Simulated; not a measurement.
HfO2: Wannier-function calculation

System: HfO2 (Fm-3m, 3 atoms in the cell).
Method: maximally localised Wannier functions of r2SCAN bands, plane waves, PAW, no spin polarisation.

The structure derives from an entry of the Crystallography Open Database. The geometry comes from this level: r2SCAN. It belongs to a series of runs on one base structure; here: metal d and anion p. Figures and captions count atoms from 1; the log counts them from 0 in places.

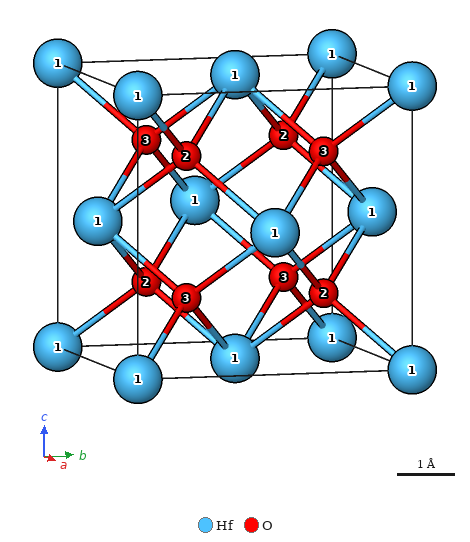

**Figure 1.** The input geometry (ball-and-stick view of the cell 4 times as large as that of the calculation, set on its symmetry axes, seen slightly off an axis; atoms are numbered from 1 in the order of the input). An atom can appear more than once, as a periodic image.

Input file
```yaml
crystal:
  lattice:
    - [0.0, 2.5291823181, 2.5291823181]
    - [2.5291823181, 0.0, 2.5291823181]
    - [2.5291823181, 2.5291823181, 0.0]
  atoms:
    - { symbol: Hf, position: [0.0, 0.0, 0.0] }
    - { symbol: O, position: [0.25, 0.25, 0.25] }
    - { symbol: O, position: [0.75, 0.75, 0.75] }
kpoints:
  mp_grid: { grid: [6, 6, 6] }
  band_path:
    path:
      - [[0.0, 0.0, 0.0], [0.5, -1.023055393031e-34, 0.5], [0.625, 0.25, 0.625]]
      - [[0.375, 0.375, 0.75], [0.0, 0.0, 0.0], [0.5, 0.5, 0.5], [0.5, 0.25, 0.75], [0.5, -1.023055393031e-34, 0.5]]
    npoints: 10
hamiltonian:
  xc: r2scan
scf:
  occupations: { method: fixed }
  n_extra_bands: 6
output:
  forces: false
  stress: false
  eigenvalues: true
  wannier:
    kmesh: [6, 6, 6]
    projections: [{ species: Hf, l: d, shell: 5 }, { species: O, l: p, shell: 2 }]
    minimise: true
    write_hr: true
    conv_tol: 1.0e-08
    max_iter: 3000
  write_density: true
  write_potential: true
  elf: true
  volumetric_format: npy
```

File wannier.win
```
! dft wannier90 interface
! projections by site (counted from 0) and shell: 0 5D, 1 2P, 2 2P
! states of the run's bands (counted from 1): 14-21, combinations of 22-25
! their least projectability: 0.3916
num_bands = 11
num_wann  = 11
num_iter  = 2000
conv_tol = 1e-8
conv_window = 5
guiding_centres = true
write_hr = true

begin unit_cell_cart
Ang
                      0.0             2.5291823181             2.5291823181
             2.5291823181                      0.0             2.5291823181
             2.5291823181             2.5291823181                      0.0
end unit_cell_cart

begin atoms_frac
Hf                       0.0                      0.0                      0.0
O                       0.25                     0.25                     0.25
O                       0.75                     0.75                     0.75
end atoms_frac

mp_grid = 6 6 6
```

Hardware: 4 threads of Arm Neoverse V1, 24 GiB of memory available, shared host.

Run as:
```bash
dft run input.yaml --threads 4 --pin off --max-ram 3686MiB --backend cpu --events-out ev --progress --plain --runs-dir out
```

What the program printed
```
scf.n_extra_bands = 6 over 19 filled bands (N_el = 38.0): the run solves 25 bands
Engine: dft, aarch64-unknown-linux-gnu
Pseudopotentials: kind: paw
Pseudopotential: Hf, paw, valence charge 26, recommended cutoff 500 eV (meta_gga), Hf.paw
Pseudopotential: O, paw, valence charge 6, recommended cutoff 500 eV (meta_gga), O.paw
Functional definition: r2SCAN
  parameter k0 = 0.174
  parameter k1 = 0.065
  parameter a1 = 4.9479
  exchange = r2scan_x(k0 = k0, k1 = k1, a1 = a1)
  correlation = r2scan_c
Crystal: 3 atoms, lattice volume = 32.357 Å³
Basis set: ecut = 500 eV, 869 PW (Γ), exchange–correlation on 108×108×108 points (64 copies of the dense FFT grid, shifted against one another)
Bands: 25, of which v1, the nominal top of the filled ones, is band 19 counted from 1 (18 counted from 0)
Symmetry: 48 space group operations
Space group: Fm-3m (ITA 225), of the structure as read, at distance tolerance 3.2e-5 Å
k-points: 16 of 216
Non-local potential: Hf, projectors of the file, l = 0: 3, l = 1: 2, l = 2: 2, l = 3: 3
Non-local potential: O, projectors of the file, l = 0: 2, l = 1: 2, l = 2: 1
PAW form: soft (Blöchl's): semilocal exchange-correlation on the pseudo side does not see the compensation charge
PAW frozen core: Hf, regenerated for the run's functional (the file was generated under x = pbe(κ = 0.804, μ = 0.2195149727645171), c = pbe(β = 0.06672455060314922))
PAW frozen core: O, regenerated for the run's functional (the file was generated under x = pbe(κ = 0.804, μ = 0.2195149727645171), c = pbe(β = 0.06672455060314922))
PAW one-centre angular grid: Hf, 974 points (default); XC on 160 Gauss nodes
PAW one-centre angular grid: O, 302 points (default); XC on 160 Gauss nodes
Initial density: superposition of atomic densities (neutral atoms: chi_scale 0, normalization atom), corrected by the library's trained network
Initial wavefunctions: pseudopotential atomic-orbital guess
Functional: x = r2scan, c = r2scan; τ floored in thin density (d = 2e-4 eV/Å³)
SCF iter   1: F=—  HF=-16876.128679 eV  |F-HF|=—  |Δ(HF+E_count)|=         —  Δρ=1.18e-2  dr2=4.09e-2  dr2_τ=2.27e-1  ethr=1.77e-3  ⟨swp⟩=4.0  Hψ=1304  notcnv=0  defer=61
preconditioner: auto → none  [insulator: Δε(μ)=4.468 eV  Ē_g=20.592 eV  n_scr=14 (ndim 8)  ℏωp=39.2 eV  f_vac=0.060  ε∞_Penn≈4.6]
SCF iter   2: F=—  HF=-16876.190271 eV  |F-HF|=—  |Δ(HF+E_count)|=   6.16e-2  Δρ=6.09e-3  dr2=3.59e-3  dr2_τ=2.47e-3  ethr=1.08e-4  ⟨swp⟩=2.0  Hψ=864  notcnv=0  defer=64
SCF iter   3: F=—  HF=-16876.190409 eV  |F-HF|=—  |Δ(HF+E_count)|=   1.38e-4  Δρ=2.49e-3  dr2=9.01e-4  dr2_τ=1.34e-4  ethr=9.44e-6  ⟨swp⟩=2.1  Hψ=653  notcnv=0  defer=64
SCF iter   4: F=—  HF=-16876.190707 eV  |F-HF|=—  |Δ(HF+E_count)|=   2.99e-4  Δρ=1.33e-3  dr2=3.63e-4  dr2_τ=6.38e-5  ethr=2.37e-6  ⟨swp⟩=2.0  Hψ=695  notcnv=0  defer=64
SCF iter   5: F=—  HF=-16876.190588 eV  |F-HF|=—  |Δ(HF+E_count)|=   1.20e-4  Δρ=2.72e-4  dr2=2.05e-5  dr2_τ=1.62e-6  ethr=9.55e-7  ⟨swp⟩=2.0  Hψ=606  notcnv=0  defer=53
SCF iter   6: F=—  HF=-16876.190581 eV  |F-HF|=—  |Δ(HF+E_count)|=   6.98e-6  Δρ=7.80e-5  dr2=1.81e-6  dr2_τ=1.70e-7  ethr=5.40e-8  ⟨swp⟩=2.0  Hψ=617  notcnv=0  defer=19
SCF iter   7: F=-16876.190581 eV  HF=-16876.190581 eV  |F-HF|=1.60e-8  |Δ(HF+E_count)|=   1.81e-7  Δρ=1.34e-5  dr2=3.98e-8  dr2_τ=3.43e-9  ethr=2.63e-10  ⟨swp⟩=7.4  Hψ=1521  notcnv=0
SCF 1 converged in 7 iterations: F = -16876.190581 eV  dr2 = 3.98e-8
  greatest PAW one-centre occupation: 0.999 electrons in one spin orbital (limit 2), on the Hf atom at site 0 (counted from 0), in its partial waves of l = 3
```

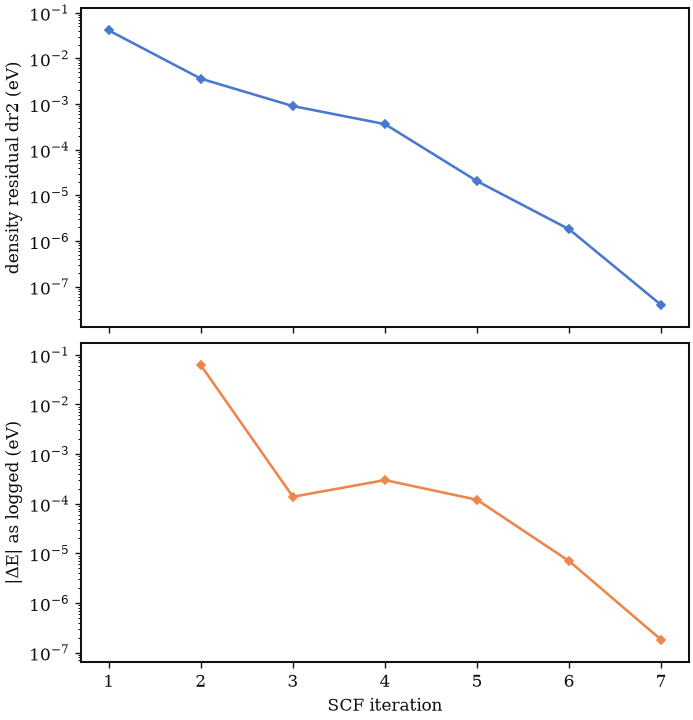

**Figure 2.** Convergence of the self-consistent field: density residual dr2 and size of the energy change against the SCF iteration. The residual falls at every step.

```
NSCF: frozen V_eff on 62 k-points
NSCF: frozen V_eff on 19 k-points
the Wannier pass solved 19 of the 216 points of its mesh, and has the states at the others by symmetry: states obtained by the crystal's operations at points that were solved too leave a residual of 4.61e-13 eV (read by the count's bands and the next), within 4.17e-6 eV
NSCF: frozen V_eff on 19 k-points
the Wannier pass solved 19 of the 216 points of its mesh, and has the states at the others by symmetry: states obtained by the crystal's operations at points that were solved too leave a residual of 4.62e-13 eV (read by the count's bands and the next), within 4.17e-6 eV
SCF converged after 7 iterations
Free energy (F): -16876.190581 eV
Harris-Foulkes:  -16876.190581 eV  (|F-HF|=1.60e-8)
Internal energy: -16876.190581 eV  (E = F + TS)
E sigma→0 (E₀):  -16876.190581 eV
Fermi energy:    15.835243 eV
--- Per-component energies (eV) ---
  E_band       = 30.844905
  E_kinetic    = 774.943038
  E_local      = -5718.032270  (includes V_loc(G=0)·N_el)
  E_nonlocal   = -1152.541476
  E_hartree    = 2626.691373
  E_xc         = -431.126960
  E_vxc        = -505.355013  (∫ρ·V_xc dr)
  E_paw        = -7271.105728  (= ΣΔE_a)
  E_vpaw       = 1350.907246  (= ΣTr[D̂ρ^β])
  E_aug_tail   = 0.002126  (compensation charges beyond the density's cutoff)
  E_vtau       = 27.533942  (kinetic-family band-sum trace: ∫τ·v_τ [+ j·A + Jᵃ·Aᵃ] dr)
  E_ewald      = -5705.278325
  E_core_change = 0.257640  (= ΣΔE_core)
  E_smearing   = -0.000000  (= −TS)
  E_closure    = 0.000000  (closes the sum)
  Σ components = -16876.190581   (vs F -16876.190581, Δ=0.00e0)
--- Band table (eV; the first three rows and the last of 16) ---
  k-point 0: bands = ["-46.7787", "-14.6237", "-14.6237", "-14.6237", "-3.9832", "-1.1219", "4.8528", "4.8528", "4.8528", "4.9234", "4.9234", "4.9234", "5.1119", "10.3072", "10.3072", "10.3072", "15.1871", "15.1871", "15.1871", "20.2557", "20.2557", "22.3050", "26.9490", "26.9490", "26.9490"]
  k-point 1: bands = ["-46.7749", "-14.7492", "-14.6368", "-14.6368", "-3.6245", "-1.3602", "4.8586", "4.8586", "4.8607", "4.9135", "4.9135", "4.9237", "5.0389", "10.5785", "10.5785", "11.0491", "14.4463", "14.7353", "14.7353", "20.6931", "20.6931", "23.2159", "25.8942", "26.5001", "26.5001"]
  k-point 2: bands = ["-46.7673", "-14.9849", "-14.6630", "-14.6630", "-2.9704", "-1.6904", "4.8649", "4.8649", "4.8814", "4.9019", "4.9019", "4.9242", "4.9474", "11.1279", "11.1279", "12.4205", "13.2512", "14.1142", "14.1142", "21.0466", "21.0466", "23.2419", "25.9650", "25.9650", "26.0767"]
  k-point 15: bands = ["-46.7584", "-15.0386", "-14.8501", "-14.7540", "-2.1505", "-1.9362", "4.8697", "4.8779", "4.8846", "4.8897", "4.8929", "4.9035", "4.9255", "9.8369", "11.3195", "12.6893", "13.6733", "14.3285", "15.6725", "20.7956", "21.7257", "23.2616", "23.9218", "24.7121", "29.4745"]
Wannier search: line search 1 of at most 3000: gauge-dependent spread (as the search counts it) 0.7984148 Å², largest recent change 5.5e-1 Å² and fall left 7.5e-4 Å² against conv_tol 1.0e-8 Å², 0 stops escaped
WARN: [file] 172 periodic images of 172 elements of H(R) lie 4.88e-4 to 1.95e-3 Å beyond their element's nearest image, near the 9.77e-4 Å window within which an element is shared among its images; whether they share it moves the interpolated H(k) by 4.5e-3 eV (Frobenius norm, root mean square over the Brillouin zone); at the model's own mesh points H(k) does not change
```

File rho_z.tsv
```
# z_ang	rho[e/angstrom^3]
# format = dft-planar-average/11
# lattice	0.000000000	2.529182318	2.529182318
# lattice	2.529182318	0.000000000	2.529182318
# lattice	2.529182318	2.529182318	0.000000000
# sites	3
# site	72	0.000000000	0.000000000	0.000000000
# site	8	1.264591159	1.264591159	1.264591159
# site	8	3.793773477	3.793773477	3.793773477
0.000000	2.636859e0
0.132474	2.539083e0
0.264948	2.279692e0
0.397423	1.938052e0
0.529897	1.595438e0
0.662371	1.303618e0
0.794845	1.076665e0
0.927320	9.023269e-1
1.059794	7.584045e-1
1.192268	6.267461e-1
1.324742	5.034154e-1
1.457216	3.982991e-1
1.589691	3.249134e-1
1.722165	2.892126e-1
1.854639	2.892126e-1
1.987113	3.249134e-1
2.119588	3.982991e-1
2.252062	5.034154e-1
2.384536	6.267461e-1
2.517010	7.584045e-1
2.649484	9.023269e-1
2.781959	1.076665e0
2.914433	1.303618e0
3.046907	1.595438e0
3.179381	1.938052e0
3.311855	2.279692e0
3.444330	2.539083e0
```

File v_z.tsv
```
# z_ang	v_es[eV]	v_tot[eV]
# format = dft-planar-average/11
# xc	r2scan
# density_cutoff_ev	2000
# datasets	Hf=:simpson_from_first_knot:soft:shift=0	O=:simpson_from_first_knot:soft:shift=0
# lattice	0.000000000	2.529182318	2.529182318
# lattice	2.529182318	0.000000000	2.529182318
# lattice	2.529182318	2.529182318	0.000000000
# sites	3
# site	72	0.000000000	0.000000000	0.000000000
# site	8	1.264591159	1.264591159	1.264591159
# site	8	3.793773477	3.793773477	3.793773477
0.000000	6.535451e0	-9.085640e0
0.132474	6.185994e0	-9.402051e0
0.264948	5.564085e0	-9.816137e0
0.397423	5.161281e0	-9.815564e0
0.529897	5.168396e0	-9.319983e0
0.662371	5.690441e0	-8.219015e0
0.794845	6.769679e0	-6.452006e0
0.927320	8.333895e0	-4.127200e0
1.059794	1.020444e1	-1.592997e0
1.192268	1.218378e1	8.821158e-1
1.324742	1.408796e1	3.320486e0
1.457216	1.584661e1	5.620197e0
1.589691	1.737053e1	7.493461e0
1.722165	1.841184e1	8.709269e0
1.854639	1.841184e1	8.709269e0
1.987113	1.737053e1	7.493461e0
2.119588	1.584661e1	5.620197e0
2.252062	1.408796e1	3.320486e0
2.384536	1.218378e1	8.821158e-1
2.517010	1.020444e1	-1.592997e0
2.649484	8.333895e0	-4.127200e0
2.781959	6.769679e0	-6.452006e0
2.914433	5.690441e0	-8.219015e0
3.046907	5.168396e0	-9.319983e0
3.179381	5.161281e0	-9.815564e0
3.311855	5.564085e0	-9.816137e0
3.444330	6.185994e0	-9.402051e0
```

File wannier.spreads.toml
```
omega_i_ang2 = 12.683079856982136
omega_d_ang2 = 0.00371500715496198
omega_od_ang2 = 0.7659370808273391
omega_total_ang2 = 13.452731944964437
least_projectability = 0.3915994515144924
b_vectors_match_mmn = true
n_iter = 47
converged = true
rejected_fitted_steps = 1

[[wannier]]
r = [1.2663474471007592, 1.2628347130316844, 1.2680959367084004]
spread = 0.8300978303532736

[[wannier]]
r = [3.7955198672126196, 3.7920272684281136, 3.790259459464534]
spread = 0.8301136389708148

[[wannier]]
r = [3.79025932174036, 3.7920327953258988, 3.795515821378474]
spread = 0.8301185290498836

[[wannier]]
r = [3.795513711982393, 3.797287884740659, 3.795515308800956]
spread = 0.8301186193447521

[[wannier]]
r = [1.26635894121532, 1.2680867785517647, 1.262853153464278]
spread = 0.8301260538973052

[[wannier]]
r = [1.2610950626842936, 1.2628240136503937, 1.2628541148359294]
spread = 0.8301262461693506

[[wannier]]
r = [0.000004594734308708957, -0.000004608555013296489, 0.00000000954654468919543]
spread = 1.5516857109835374

[[wannier]]
r = [0.0000021334298757216245, -0.0000020786147548108916, 0.000000034739805862110107]
spread = 1.5517144107143483

[[wannier]]
r = [0.00002090202580313423, -0.000020901945317778353, -0.000011137818709020292]
spread = 1.7895328111922484

[[wannier]]
r = [0.000004547137821602526, 0.0000005567518449127225, 0.000005420021689343509]
spread = 1.789548966777849

[[wannier]]
r = [-0.0000005683287712696826, -0.00000454336812838154, 0.000005406675516097878]
spread = 1.7895491275120465

[[curvature_check]]
after_line_search = 8
omega_tilde_before_ang2 = 0.7967276129911446
krylov_steps = 71
lowest_ritz_value_ang2 = -0.009100663700652508
residual_ang2 = 2.6966677748206365e-19
settled = true
first_negative_step = 2
curvature_along_ang2 = -0.009574140327515565
angle_rad = 1.5707963267948966
omega_tilde_after_ang2 = 0.7882173050432
outcome = "escaped"

[[curvature_check]]
after_line_search = 47
omega_tilde_before_ang2 = 0.7696520879823011
krylov_steps = 65
lowest_ritz_value_ang2 = -1.0830494669602147e-8
residual_ang2 = 3.0709558068296724e-17
settled = true
first_negative_step = 35
curvature_along_ang2 = -1.0830494669602132e-8
angle_rad = 0.0
omega_tilde_lowest_ang2 = 0.7696520879823011
outcome = "no-descent"
```

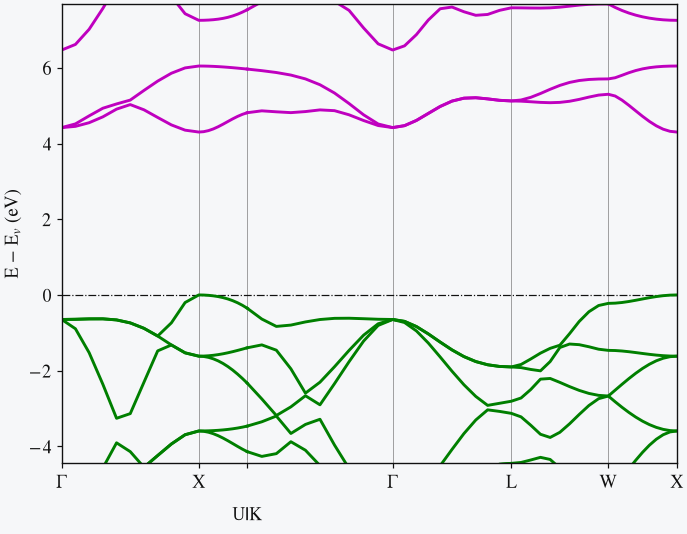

**Figure 3.** Band structure along Γ–X–U|K–Γ–L–W–X, with energies from the valence-band top. There is a gap of 4.30 eV on this path, direct, at X.

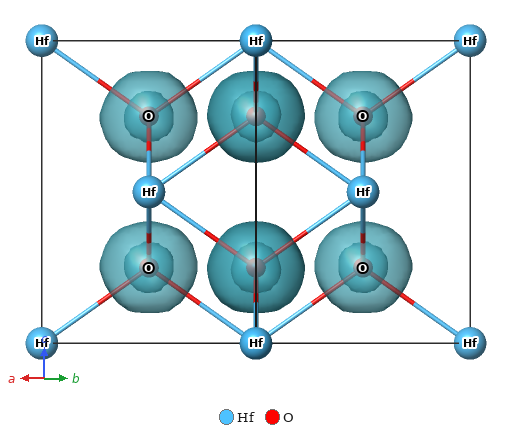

**Figure 4.** Isosurface of the electron localisation function at 0.75 (cyan), seen along [110]. Only the valence region is drawn (cores and ρ < 0.01 e/Å³ removed). Sticks mark near contacts. The outline is the cell set on symmetry axes. Values along the shortest contacts: Hf–O (2.19 Å): the ELF peaks at about 0.85 in the valence shell of O, 0.7 Å from its nucleus, and drops to about 0.15 between the two atoms. The fields are those of the smooth PAW valence density.

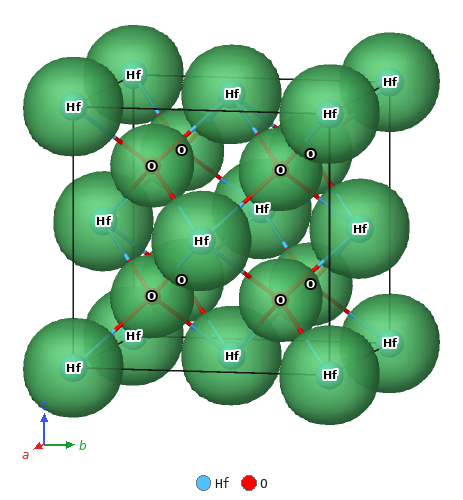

**Figure 5.** Isosurface of the valence charge density (pseudo) at 0.8 e/Å³ (green), seen slightly off an axis. Sticks mark near contacts. The outline is the cell set on symmetry axes. At this value the density breaks into separate islands; it holds about 85 % of the electrons treated as valence (semicore included). It is pinched off along the Hf–O (2.19 Å) contacts. On the grid the lowest density along these lines, outside the cores, is 0.55 e/Å³ (Hf–O, 2.19 Å).

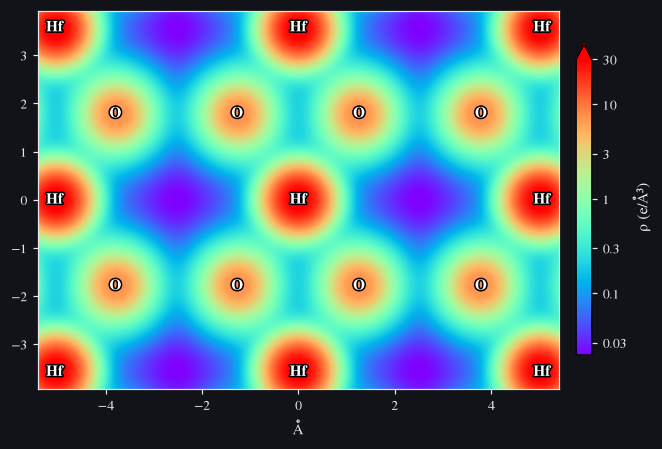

**Figure 6.** Valence charge density (pseudo) on the (011) plane of the conventional cell. Hf–O (2.19 Å): ρ at the midpoint is about 0.57 e/Å³. Away from the nuclei the density in this plane falls to 0.02 e/Å³ at its lowest.

Summary

| quantity | value |
| --- | --- |
| outcome | converged |
| space group (tolerance 0.01 Å) | Fm-3m (225) |
| electrons treated | 38 |
| free energy | −16876.1906 eV |
| total spread of the Wannier functions | 13.453 Å² |
| Fermi energy | 15.835 eV |
| gap on the k-point mesh | 4.30 eV |
| wall time | 3.8 s (CPU time 13 s) |
| peak memory | 0.49 GiB |

Notes

Spin–orbit coupling is left out, which matters for Hf.
